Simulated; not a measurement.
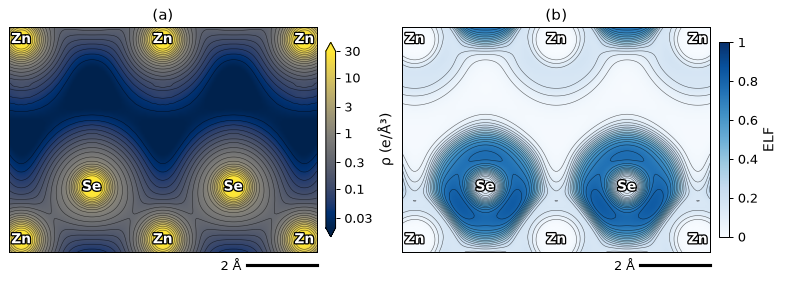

Figure 1: ZnSe. (a) valence charge density (pseudo); (b) ELF on the (100) plane of the conventional cell.

Space group Imm2; not relaxed (largest force 0.4 eV/Å); PAW files of the earlier set (soft_1).

Level of theory: DFT PBE, scalar-relativistic, plane waves, PAW.

```xyz
4
Lattice="0.0000 -2.8658 -2.8658 0.0000 2.8658 -2.8658 5.7317 0.0000 0.0000" Properties=species:S:1:pos:R:3 pbc="T T T"
Zn    2.8234    0.0000   -2.8658
Zn    5.6892    0.0000    0.0000
Se    4.3339   -1.4329   -1.4329
Se    1.4681    1.4329   -1.4329
```

Q: Describe what can be read from this map.

A:
- Atoms in the plane: Zn and Se.
- Zn–Se (2.53 Å): ρ at the midpoint is about 0.41 e/Å³; the ELF is about 0.60 at the midpoint.
- Between the atoms the lowest density in this plane is 0.01 e/Å³.

Q: Does the calculation make it a metal, or give it a gap?

A: It is gapped, with a Kohn–Sham gap of 1.1 eV on the k-point mesh (the band edges may lie off the mesh, which would make the gap smaller).

Time and hardware: the PBE single point behind this (2 atoms in its input) took 13 s on one thread of Intel Xeon Platinum 8259CL (Skylake/Cascade Lake), with a peak memory of 0.47 GiB. The host was shared with other jobs. The program was a development build.
